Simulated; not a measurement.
# AgI: from ε₂ to the dielectric constant ε∞

AgI in the cubic space group F4̄3m, with a = 6.473 Å. The run used PBE, from independent transitions between the bands, on a mesh of 6 × 6 × 6 k-points, with Gaussian lines of 0.25 eV full width.

By the Kramers–Kronig relation, ε₂ at all energies fixes ε₁ at zero, which with the ions held still is ε∞.

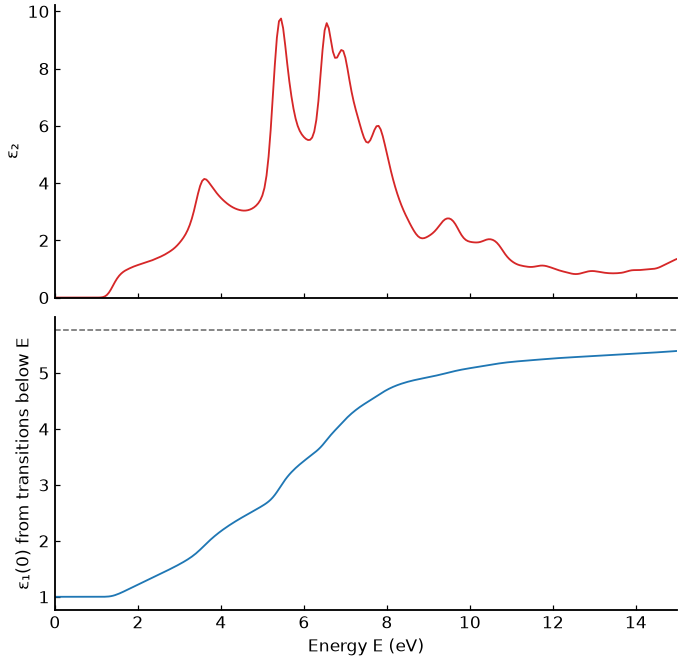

The lower curve adds up the transitions by ε₁(0) = 1 + (2/π) ∫ ε₂(E)/E dE, from zero to the energy on the axis. The dashed line marks where the run's own curve of ε₁ starts, 5.76. Half of what exceeds 1 is reached at 5.9 eV; transitions above 8 eV add 1.06. The integral ends at 5.39, so a small part comes from transitions beyond the plot. Weighted with E instead of 1/E, the same integral counts electrons: up to 15 eV it comes to 8.9 electrons for each AgI.

Local fields, left out here, as a rule lower ε∞. Excitons are missing, so measured absorption is stronger near its onset. Two errors of the gap work against each other: PBE as a rule makes it too small, and leaving out spin–orbit coupling, which is sizeable for I, as a rule makes it too large.

Unless a measurement is named, the values are calculated.

Measured cost: 6.1 s on 4 threads of Arm Neoverse V2, shared host (SCF and optical response, PBE, AgI, 2 atoms, k-mesh 6×6×6, cutoff 420 eV, dense mesh 6×6×6).
